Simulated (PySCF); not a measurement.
# C₃H₇F: core binding energies at several levels of theory, part 2 of 3

PySCF 2.14.0. Atoms count from 0. The steps go on from the part before.

## Step 7: X-ray photoelectron lines: PBE, X2C

What the job is given:

```
{"job": {"kind": "xps", "xc": "PBE"}, "charge": 0, "multiplicity": 1}
C     -1.282928    -0.350857     0.076040
C     -0.148688     0.569188    -0.313208
C      1.222153    -0.046807    -0.151624
F     -0.214970     1.706083     0.476776
H     -1.162781    -0.688862     1.116738
H     -1.308669    -1.236618    -0.575800
H     -2.246911     0.171369    -0.008727
H     -0.284495     0.902745    -1.358724
H      1.372122    -0.382007     0.886290
H      1.341670    -0.914567    -0.817318
H      2.003670     0.687252    -0.394858
```

Level: delta-SCF UKS PBE, pcX-2 on the ionised atom, pcseg-1 elsewhere, spin-free X2C.

What it wrote:

```text
ground state, core basis on atom 0 (C), 122 functions
  cycle   1  E = -218.14562749  |g| = 5.60e-01
  cycle   2  E = -218.05206581  |g| = 8.83e-01
  cycle   3  E = -218.21553693  |g| = 9.25e-02
  cycle   4  E = -218.21681924  |g| = 4.18e-02
  cycle   5  E = -218.21716222  |g| = 4.06e-03
  cycle   6  E = -218.21716542  |g| = 1.34e-03
  cycle   7  E = -218.21716500  |g| = 3.73e-04
  E(ground) = -218.21733208 Eh
hole in C 1s of atom 0
  cycle   1  E = -207.01301959  |g| = 1.52e+00
  cycle   2  E = -206.19102118  |g| = 1.96e+00
  cycle   3  E = -207.50250374  |g| = 3.79e-01
  cycle   4  E = -207.52970334  |g| = 2.91e-01
  cycle   5  E = -207.55652907  |g| = 4.42e-02
  cycle   6  E = -207.55720252  |g| = 1.44e-02
  cycle   7  E = -207.55730374  |g| = 2.88e-03
  cycle   8  E = -207.55730783  |g| = 5.97e-04
  cycle   9  E = -207.55730798  |g| = 2.63e-04
  E(ion) = -207.55754323 Eh   <S^2> = 0.7602   hole on atom = 1.000   binding energy = 290.068 eV
ground state, core basis on atom 1 (C), 122 functions
  cycle   1  E = -218.22191442  |g| = 7.61e-02
  cycle   2  E = -218.22161116  |g| = 4.90e-02
  cycle   3  E = -218.22168841  |g| = 4.58e-02
  cycle   4  E = -218.22205503  |g| = 6.17e-03
  cycle   5  E = -218.22206104  |g| = 5.44e-04
  cycle   6  E = -218.22206151  |g| = 4.76e-05
  E(ground) = -218.22210927 Eh
hole in C 1s of atom 1
  cycle   1  E = -206.94219991  |g| = 1.52e+00
  cycle   2  E = -205.60877481  |g| = 2.32e+00
  cycle   3  E = -207.40291572  |g| = 4.84e-01
  cycle   4  E = -207.44621693  |g| = 3.52e-01
  cycle   5  E = -207.48541747  |g| = 6.19e-02
  cycle   6  E = -207.48691972  |g| = 1.71e-02
  cycle   7  E = -207.48706123  |g| = 3.54e-03
  cycle   8  E = -207.48706718  |g| = 6.39e-04
  cycle   9  E = -207.48706731  |g| = 1.99e-04
  E(ion) = -207.48712445 Eh   <S^2> = 0.7619   hole on atom = 1.000   binding energy = 292.114 eV
ground state, core basis on atom 3 (F), 122 functions
  cycle   1  E = -218.26803600  |g| = 1.39e-01
  cycle   2  E = -218.26722346  |g| = 8.44e-02
  cycle   3  E = -218.26704860  |g| = 9.22e-02
  cycle   4  E = -218.26830805  |g| = 2.62e-03
  cycle   5  E = -218.26831129  |g| = 8.87e-04
  cycle   6  E = -218.26831067  |g| = 8.03e-05
  E(ground) = -218.26857628 Eh
hole in F 1s of atom 3
  cycle   1  E = -191.97505820  |g| = 2.61e+00
  cycle   2  E = -191.58737329  |g| = 2.43e+00
  cycle   3  E = -192.80071833  |g| = 4.55e-01
  cycle   4  E = -192.83633780  |g| = 2.95e-01
  cycle   5  E = -192.87753247  |g| = 3.70e-02
  cycle   6  E = -192.87803271  |g| = 8.69e-03
  cycle   7  E = -192.87806916  |g| = 2.08e-03
  cycle   8  E = -192.87807047  |g| = 6.10e-04
  cycle   9  E = -192.87807032  |g| = 6.22e-05
  E(ion) = -192.87794964 Eh   <S^2> = 0.7544   hole on atom = 1.000   binding energy = 690.914 eV
```

Run time: 14 s. Hardware: 1 thread of Arm Neoverse N1, shared host; peak memory 0.41 GiB.

Binding energies by hole, beside the orbital energy of the ground state; the difference holds orbital relaxation and, for a density functional, its self-interaction error:

| hole | stands for | environment | ΔSCF (eV) | −ε (eV) | ⟨S²⟩ | measured (eV) |
| --- | --- | --- | --- | --- | --- | --- |
| C1s on C0 | C0, C2 | methyl carbon | 290.07 | 269.0 | 0.760 | 290.97 |
| C1s on C1 | C1 | sp3 CH bonded to F | 292.11 | 271.1 | 0.762 | 293.15 |
| F1s on F3 | F3 | fluorine on an sp3 carbon | 690.91 | 659.8 | 0.754 | – |

Measured: gas; Wang, Chong, Molecules 2025, 30, 2887 (The role of exchange energy in modeling core-electron binding energies of strongly polar bonds).

Each hole run stands for the others of its class of like atoms.

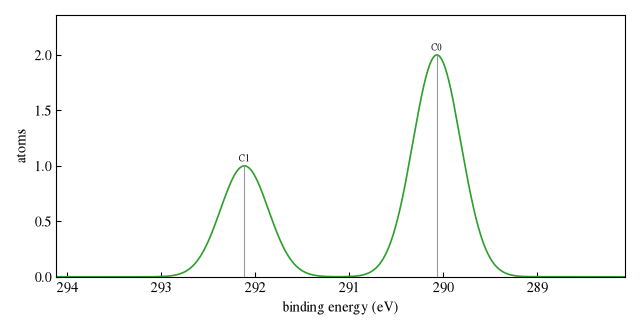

The C1s photoelectron lines, weighted by the number of atoms. Lines are broadened to a width of 0.60 eV (Gaussian).

## Step 8: Core-electron binding energies: TPSS, X2C

Settings changed since step 7:

```diff
@@ -1,2 +1,2 @@
-{"job": {"kind": "xps", "xc": "PBE"}, "charge": 0, "multiplicity": 1}
+{"job": {"kind": "xps", "xc": "TPSS"}, "charge": 0, "multiplicity": 1}
 C     -1.282928    -0.350857     0.076040
```

Method: delta-SCF UKS TPSS, pcX-2 on the ionised atom, pcseg-1 elsewhere, spin-free X2C.

What it wrote:

```text
ground state, core basis on atom 0 (C), 122 functions
  cycle   1  E = -218.44802202  |g| = 5.43e-01
  cycle   2  E = -218.37892277  |g| = 8.18e-01
  cycle   3  E = -218.51004211  |g| = 1.02e-01
  cycle   4  E = -218.51178964  |g| = 3.73e-02
  cycle   5  E = -218.51208063  |g| = 4.52e-03
  cycle   6  E = -218.51208331  |g| = 1.12e-03
  cycle   7  E = -218.51208415  |g| = 3.32e-04
  E(ground) = -218.51239073 Eh
hole in C 1s of atom 0
  cycle   1  E = -207.27249100  |g| = 1.52e+00
  cycle   2  E = -206.59102919  |g| = 1.88e+00
  cycle   3  E = -207.77636514  |g| = 3.47e-01
  cycle   4  E = -207.80036523  |g| = 2.58e-01
  cycle   5  E = -207.82161367  |g| = 3.88e-02
  cycle   6  E = -207.82213768  |g| = 1.25e-02
  cycle   7  E = -207.82221636  |g| = 2.91e-03
  cycle   8  E = -207.82222228  |g| = 8.39e-04
  cycle   9  E = -207.82222338  |g| = 3.99e-04
  E(ion) = -207.82257085 Eh   <S^2> = 0.7617   hole on atom = 1.000   binding energy = 290.885 eV
ground state, core basis on atom 1 (C), 122 functions
  cycle   1  E = -218.51705988  |g| = 4.34e-01
  cycle   2  E = -218.51684266  |g| = 4.51e-02
  cycle   3  E = -218.51601352  |g| = 8.10e-02
  cycle   4  E = -218.51720041  |g| = 5.95e-03
  cycle   5  E = -218.51720726  |g| = 4.44e-04
  E(ground) = -218.51716022 Eh
hole in C 1s of atom 1
  cycle   1  E = -207.20415280  |g| = 1.52e+00
  cycle   2  E = -206.02420090  |g| = 2.25e+00
  cycle   3  E = -207.67599920  |g| = 4.73e-01
  cycle   4  E = -207.71828199  |g| = 3.35e-01
  cycle   5  E = -207.75432365  |g| = 5.45e-02
  cycle   6  E = -207.75550000  |g| = 1.49e-02
  cycle   7  E = -207.75561039  |g| = 3.31e-03
  cycle   8  E = -207.75561785  |g| = 9.04e-04
  cycle   9  E = -207.75561861  |g| = 3.38e-04
  E(ion) = -207.75556919 Eh   <S^2> = 0.7631   hole on atom = 1.000   binding energy = 292.838 eV
ground state, core basis on atom 3 (F), 122 functions
  cycle   1  E = -218.56217746  |g| = 8.65e-01
  cycle   2  E = -218.56145267  |g| = 8.42e-02
  cycle   3  E = -218.55866437  |g| = 1.61e-01
  cycle   4  E = -218.56247662  |g| = 1.81e-03
  cycle   5  E = -218.56247735  |g| = 8.24e-04
  cycle   6  E = -218.56247839  |g| = 1.03e-04
  E(ground) = -218.56274748 Eh
hole in F 1s of atom 3
  cycle   1  E = -192.23553082  |g| = 2.61e+00
  cycle   2  E = -191.96894634  |g| = 2.34e+00
  cycle   3  E = -193.08118842  |g| = 3.98e-01
  cycle   4  E = -193.11081494  |g| = 2.30e-01
  cycle   5  E = -193.13619591  |g| = 3.14e-02
  cycle   6  E = -193.13656428  |g| = 7.15e-03
  cycle   7  E = -193.13658806  |g| = 1.86e-03
  cycle   8  E = -193.13658946  |g| = 4.54e-04
  E(ion) = -193.13638926 Eh   <S^2> = 0.7546   hole on atom = 1.000   binding energy = 691.886 eV
```

It took 23 s on 1 thread of Arm Neoverse N1, shared host; peak memory 0.41 GiB.

Binding energies by hole, beside the orbital energy of the ground state; the difference holds orbital relaxation and, for a density functional, its self-interaction error:

| hole | stands for | environment | ΔSCF (eV) | −ε (eV) | ⟨S²⟩ | measured (eV) |
| --- | --- | --- | --- | --- | --- | --- |
| C1s on C0 | C0, C2 | methyl carbon | 290.88 | 271.8 | 0.762 | 290.97 |
| C1s on C1 | C1 | sp3 CH bonded to F | 292.84 | 273.8 | 0.763 | 293.15 |
| F1s on F3 | F3 | fluorine on an sp3 carbon | 691.89 | 663.9 | 0.755 | – |

Measured: gas; Wang, Chong, Molecules 2025, 30, 2887 (The role of exchange energy in modeling core-electron binding energies of strongly polar bonds).

Each hole run stands for the others of its class of like atoms.

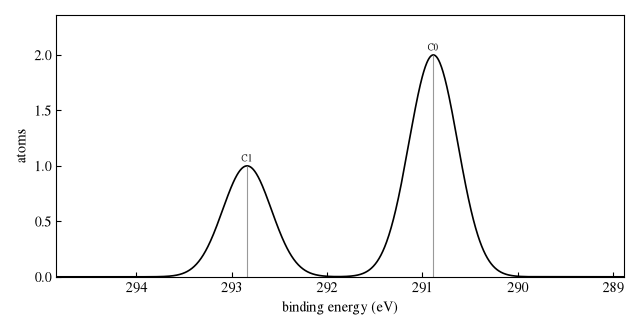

The C1s photoelectron lines, weighted by the number of atoms. Lines are broadened to a width of 0.60 eV (Gaussian).

## Step 9: Core holes by ΔSCF: HF, X2C

Settings changed since step 8:

```diff
@@ -1,2 +1,2 @@
-{"job": {"kind": "xps", "xc": "TPSS"}, "charge": 0, "multiplicity": 1}
+{"job": {"kind": "xps", "xc": "HF"}, "charge": 0, "multiplicity": 1}
 C     -1.282928    -0.350857     0.076040
```

Level: delta-SCF UKS HF, pcX-2 on the ionised atom, pcseg-1 elsewhere, spin-free X2C.

What it wrote:

```text
ground state, core basis on atom 0 (C), 122 functions
  cycle   1  E = -217.13759474  |g| = 5.30e-01
  cycle   2  E = -217.19398934  |g| = 2.96e-01
  cycle   3  E = -217.20948445  |g| = 5.49e-02
  cycle   4  E = -217.21041226  |g| = 1.12e-02
  cycle   5  E = -217.21044842  |g| = 2.77e-03
  cycle   6  E = -217.21045135  |g| = 7.14e-04
  cycle   7  E = -217.21045162  |g| = 1.75e-04
  E(ground) = -217.21045162 Eh
hole in C 1s of atom 0
  cycle   1  E = -205.97942962  |g| = 1.49e+00
  cycle   2  E = -206.34617613  |g| = 7.28e-01
  cycle   3  E = -206.51663907  |g| = 9.99e-02
  cycle   4  E = -206.52064877  |g| = 2.46e-02
  cycle   5  E = -206.52112775  |g| = 1.57e-02
  cycle   6  E = -206.52153777  |g| = 8.24e-03
  cycle   7  E = -206.52170625  |g| = 2.48e-03
  cycle   8  E = -206.52171781  |g| = 7.55e-04
  cycle   9  E = -206.52171868  |g| = 2.23e-04
  E(ion) = -206.52171868 Eh   <S^2> = 0.7844   hole on atom = 1.000   binding energy = 290.855 eV
ground state, core basis on atom 1 (C), 122 functions
  cycle   1  E = -217.21781640  |g| = 3.37e-02
  cycle   2  E = -217.21797529  |g| = 6.44e-03
  cycle   3  E = -217.21798467  |g| = 2.91e-03
  cycle   4  E = -217.21798657  |g| = 5.92e-04
  cycle   5  E = -217.21798670  |g| = 2.35e-04
  E(ground) = -217.21798670 Eh
hole in C 1s of atom 1
  cycle   1  E = -205.90319822  |g| = 1.49e+00
  cycle   2  E = -206.22319166  |g| = 8.31e-01
  cycle   3  E = -206.43802746  |g| = 1.53e-01
  cycle   4  E = -206.44646606  |g| = 4.68e-02
  cycle   5  E = -206.44751481  |g| = 1.90e-02
  cycle   6  E = -206.44811218  |g| = 1.21e-02
  cycle   7  E = -206.44854957  |g| = 5.57e-03
  cycle   8  E = -206.44864505  |g| = 2.63e-03
  cycle   9  E = -206.44866195  |g| = 1.50e-03
  cycle  10  E = -206.44866835  |g| = 5.27e-04
  cycle  11  E = -206.44866908  |g| = 1.46e-04
  E(ion) = -206.44866908 Eh   <S^2> = 0.7998   hole on atom = 1.000   binding energy = 293.048 eV
ground state, core basis on atom 3 (F), 122 functions
  cycle   1  E = -217.26454212  |g| = 3.95e-02
  cycle   2  E = -217.26464653  |g| = 9.91e-03
  cycle   3  E = -217.26466014  |g| = 5.08e-03
  cycle   4  E = -217.26466408  |g| = 6.44e-04
  cycle   5  E = -217.26466428  |g| = 2.22e-04
  E(ground) = -217.26466428 Eh
hole in F 1s of atom 3
  cycle   1  E = -190.97445704  |g| = 2.56e+00
  cycle   2  E = -191.64104421  |g| = 1.17e+00
  cycle   3  E = -191.86524494  |g| = 8.31e-02
  cycle   4  E = -191.86704311  |g| = 1.83e-02
  cycle   5  E = -191.86725552  |g| = 8.40e-03
  cycle   6  E = -191.86730715  |g| = 2.44e-03
  cycle   7  E = -191.86731250  |g| = 6.85e-04
  cycle   8  E = -191.86731301  |g| = 1.90e-04
  E(ion) = -191.86731301 Eh   <S^2> = 0.7615   hole on atom = 1.000   binding energy = 691.097 eV
```

Run time: 9.2 s. Hardware: 1 thread of Arm Neoverse N1, shared host; peak memory 0.41 GiB.

Binding energies by hole, beside the orbital energy of the ground state; the difference holds orbital relaxation and, for a density functional, its self-interaction error:

```csv
hole,stands for,environment,ΔSCF (eV),−ε (eV),⟨S²⟩,measured (eV)
C1s on C0,"C0, C2",methyl carbon,290.86,305.6,0.784,290.97
C1s on C1,C1,sp3 CH bonded to F,293.05,307.9,0.800,293.15
F1s on F3,F3,fluorine on an sp3 carbon,691.10,715.4,0.762,–
```

Measured: gas; Wang, Chong, Molecules 2025, 30, 2887 (The role of exchange energy in modeling core-electron binding energies of strongly polar bonds).

Each hole run stands for the others of its class of like atoms.

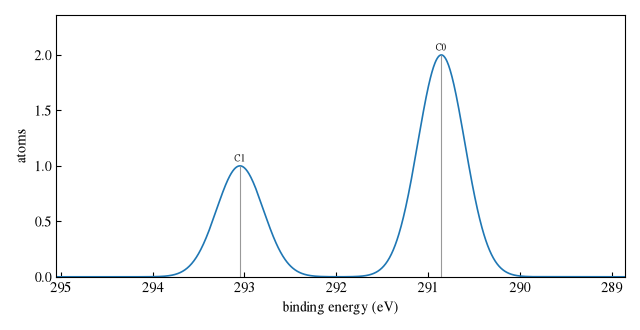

The C1s photoelectron lines, weighted by the number of atoms. Lines are broadened to a width of 0.60 eV (Gaussian).

## Step 10: X-ray photoelectron lines: CAM-B3LYP, X2C

Settings changed since step 9:

```diff
@@ -1,2 +1,2 @@
-{"job": {"kind": "xps", "xc": "HF"}, "charge": 0, "multiplicity": 1}
+{"job": {"kind": "xps", "xc": "CAM-B3LYP"}, "charge": 0, "multiplicity": 1}
 C     -1.282928    -0.350857     0.076040
```

Method: delta-SCF UKS CAM-B3LYP, pcX-2 on the ionised atom, pcseg-1 elsewhere, spin-free X2C.

What it wrote:

```text
ground state, core basis on atom 0 (C), 122 functions
  cycle   1  E = -218.34438504  |g| = 4.84e-01
  cycle   2  E = -218.33860871  |g| = 5.67e-01
  cycle   3  E = -218.38945570  |g| = 4.89e-02
  cycle   4  E = -218.38984091  |g| = 2.15e-02
  cycle   5  E = -218.38994389  |g| = 2.50e-03
  cycle   6  E = -218.38994487  |g| = 2.74e-04
  E(ground) = -218.39016526 Eh
hole in C 1s of atom 0
  cycle   1  E = -207.15474981  |g| = 1.51e+00
  cycle   2  E = -207.09011910  |g| = 1.35e+00
  cycle   3  E = -207.68261310  |g| = 2.00e-01
  cycle   4  E = -207.69580580  |g| = 7.29e-02
  cycle   5  E = -207.69741021  |g| = 1.36e-02
  cycle   6  E = -207.69748922  |g| = 4.25e-03
  cycle   7  E = -207.69750396  |g| = 1.89e-03
  cycle   8  E = -207.69750914  |g| = 4.57e-04
  E(ion) = -207.69775321 Eh   <S^2> = 0.7600   hole on atom = 1.000   binding energy = 290.955 eV
ground state, core basis on atom 1 (C), 122 functions
  cycle   1  E = -218.39471153  |g| = 4.82e-02
  cycle   2  E = -218.39474903  |g| = 2.02e-02
  cycle   3  E = -218.39478827  |g| = 1.44e-02
  cycle   4  E = -218.39482300  |g| = 1.80e-03
  cycle   5  E = -218.39482422  |g| = 1.94e-04
  E(ground) = -218.39484547 Eh
hole in C 1s of atom 1
  cycle   1  E = -207.08034461  |g| = 1.51e+00
  cycle   2  E = -206.81488607  |g| = 1.59e+00
  cycle   3  E = -207.59061882  |g| = 3.18e-01
  cycle   4  E = -207.61759516  |g| = 1.50e-01
  cycle   5  E = -207.62444214  |g| = 1.68e-02
  cycle   6  E = -207.62457480  |g| = 5.27e-03
  cycle   7  E = -207.62459593  |g| = 2.26e-03
  cycle   8  E = -207.62460480  |g| = 7.24e-04
  cycle   9  E = -207.62460554  |g| = 1.49e-04
  E(ion) = -207.62463069 Eh   <S^2> = 0.7620   hole on atom = 1.000   binding energy = 293.072 eV
ground state, core basis on atom 3 (F), 122 functions
  cycle   1  E = -218.44147862  |g| = 8.87e-02
  cycle   2  E = -218.44142714  |g| = 3.80e-02
  cycle   3  E = -218.44149880  |g| = 3.07e-02
  cycle   4  E = -218.44162388  |g| = 7.17e-04
  cycle   5  E = -218.44162341  |g| = 2.52e-04
  E(ground) = -218.44173868 Eh
hole in F 1s of atom 3
  cycle   1  E = -192.11997318  |g| = 2.60e+00
  cycle   2  E = -192.33863795  |g| = 1.92e+00
  cycle   3  E = -193.00681667  |g| = 1.95e-01
  cycle   4  E = -193.01444197  |g| = 3.61e-02
  cycle   5  E = -193.01503399  |g| = 8.61e-03
  cycle   6  E = -193.01507100  |g| = 1.29e-03
  cycle   7  E = -193.01507218  |g| = 5.42e-04
  cycle   8  E = -193.01507202  |g| = 1.79e-04
  E(ion) = -193.01502515 Eh   <S^2> = 0.7548   hole on atom = 1.000   binding energy = 691.896 eV
```

Run time: 25 s. Hardware: 1 thread of Arm Neoverse N1, shared host; peak memory 0.56 GiB.

The holes in one table. −ε is the ground-state orbital energy:

```csv
hole,stands for,environment,ΔSCF (eV),−ε (eV),⟨S²⟩,measured (eV)
C1s on C0,"C0, C2",methyl carbon,290.96,278.9,0.760,290.97
C1s on C1,C1,sp3 CH bonded to F,293.07,281.0,0.762,293.15
F1s on F3,F3,fluorine on an sp3 carbon,691.90,673.4,0.755,–
```

Measured: gas; Wang, Chong, Molecules 2025, 30, 2887 (The role of exchange energy in modeling core-electron binding energies of strongly polar bonds).

Each hole run stands for the others of its class of like atoms.

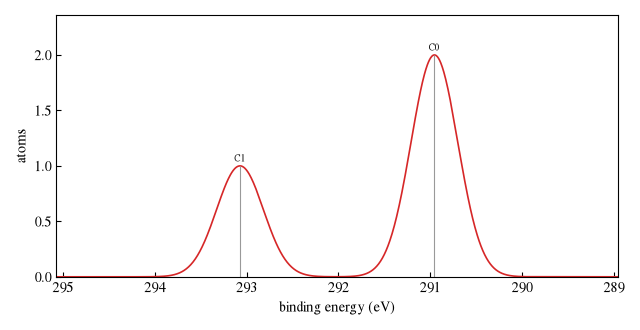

The C1s photoelectron lines, weighted by the number of atoms. Lines are broadened to a width of 0.60 eV (Gaussian).

## Step 11: X-ray photoelectron lines: SCAN, X2C

Settings changed since step 10:

```diff
@@ -1,2 +1,2 @@
-{"job": {"kind": "xps", "xc": "CAM-B3LYP"}, "charge": 0, "multiplicity": 1}
+{"job": {"kind": "xps", "basis": "pcX-1"}, "charge": 0, "multiplicity": 1}
 C     -1.282928    -0.350857     0.076040
```

Level: delta-SCF UKS SCAN, pcX-1 on the ionised atom, pcseg-1 elsewhere, spin-free X2C.

What it wrote:

```text
ground state, core basis on atom 0 (C), 101 functions
  cycle   1  E = -218.31492320  |g| = 5.41e-01
  cycle   2  E = -218.26305536  |g| = 7.66e-01
  cycle   3  E = -218.37549551  |g| = 9.83e-02
  cycle   4  E = -218.37717072  |g| = 3.12e-02
  cycle   5  E = -218.37737125  |g| = 4.33e-03
  cycle   6  E = -218.37737537  |g| = 1.50e-03
  cycle   7  E = -218.37737565  |g| = 5.07e-04
  cycle   8  E = -218.37737674  |g| = 9.27e-05
  E(ground) = -218.37922575 Eh
hole in C 1s of atom 0
  cycle   1  E = -207.13898604  |g| = 1.50e+00
  cycle   2  E = -206.63368743  |g| = 1.70e+00
  cycle   3  E = -207.64162397  |g| = 3.50e-01
  cycle   4  E = -207.67038722  |g| = 2.23e-01
  cycle   5  E = -207.68581139  |g| = 3.99e-02
  cycle   6  E = -207.68631822  |g| = 1.20e-02
  cycle   7  E = -207.68639396  |g| = 3.18e-03
  cycle   8  E = -207.68640277  |g| = 1.11e-03
  cycle   9  E = -207.68640390  |g| = 4.69e-04
  E(ion) = -207.68770986 Eh   <S^2> = 0.7670   hole on atom = 1.000   binding energy = 290.931 eV
ground state, core basis on atom 1 (C), 101 functions
  cycle   1  E = -218.37725183  |g| = 4.59e-02
  cycle   2  E = -218.37694660  |g| = 5.70e-02
  cycle   3  E = -218.37770570  |g| = 4.97e-03
  cycle   4  E = -218.37770492  |g| = 4.47e-03
  cycle   5  E = -218.37770864  |g| = 4.54e-04
  E(ground) = -218.37884725 Eh
hole in C 1s of atom 1
  cycle   1  E = -207.06089358  |g| = 1.50e+00
  cycle   2  E = -206.14188627  |g| = 2.03e+00
  cycle   3  E = -207.53295259  |g| = 4.69e-01
  cycle   4  E = -207.58400846  |g| = 2.76e-01
  cycle   5  E = -207.60802352  |g| = 5.12e-02
  cycle   6  E = -207.60901603  |g| = 1.38e-02
  cycle   7  E = -207.60912087  |g| = 4.83e-03
  cycle   8  E = -207.60914144  |g| = 1.77e-03
  cycle   9  E = -207.60914556  |g| = 7.03e-04
  cycle  10  E = -207.60914717  |g| = 1.52e-04
  E(ion) = -207.61081284 Eh   <S^2> = 0.7723   hole on atom = 1.000   binding energy = 293.013 eV
ground state, core basis on atom 3 (F), 101 functions
  cycle   1  E = -218.37323007  |g| = 4.43e-02
  cycle   2  E = -218.37307946  |g| = 4.06e-02
  cycle   3  E = -218.37345783  |g| = 1.06e-02
  cycle   4  E = -218.37347878  |g| = 5.04e-03
  cycle   5  E = -218.37348176  |g| = 5.01e-04
  cycle   6  E = -218.37348291  |g| = 4.95e-05
  E(ground) = -218.37736182 Eh
hole in F 1s of atom 3
  cycle   1  E = -192.06248861  |g| = 2.57e+00
  cycle   2  E = -191.95008563  |g| = 2.12e+00
  cycle   3  E = -192.88699657  |g| = 3.57e-01
  cycle   4  E = -192.91733320  |g| = 1.71e-01
  cycle   5  E = -192.93168550  |g| = 2.99e-02
  cycle   6  E = -192.93204377  |g| = 6.15e-03
  cycle   7  E = -192.93206016  |g| = 2.01e-03
  cycle   8  E = -192.93206269  |g| = 6.95e-04
  cycle   9  E = -192.93206220  |g| = 1.38e-04
  E(ion) = -192.94198799 Eh   <S^2> = 0.7565   hole on atom = 1.000   binding energy = 692.132 eV
```

It took 18 s on 1 thread of Arm Neoverse N1, shared host; peak memory 0.37 GiB.

Binding energies by hole, beside the orbital energy of the ground state; the difference holds orbital relaxation and, for a density functional, its self-interaction error:

```csv
hole,stands for,environment,ΔSCF (eV),−ε (eV),⟨S²⟩,measured (eV)
C1s on C0,"C0, C2",methyl carbon,290.93,273.4,0.767,290.97
C1s on C1,C1,sp3 CH bonded to F,293.01,275.6,0.772,293.15
F1s on F3,F3,fluorine on an sp3 carbon,692.13,665.5,0.757,–
```

Measured: gas; Wang, Chong, Molecules 2025, 30, 2887 (The role of exchange energy in modeling core-electron binding energies of strongly polar bonds).

Each hole run stands for the others of its class of like atoms.

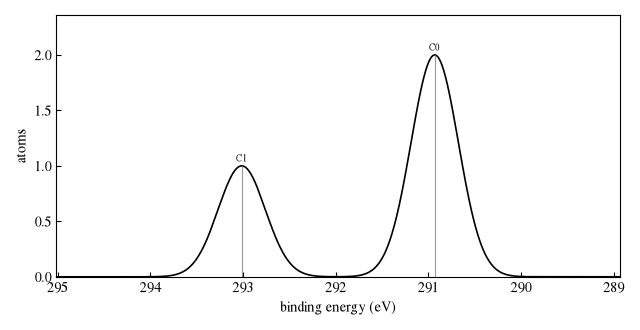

The C1s photoelectron lines, weighted by the number of atoms. Lines are broadened to a width of 0.60 eV (Gaussian).

[end of part 2 of 3]
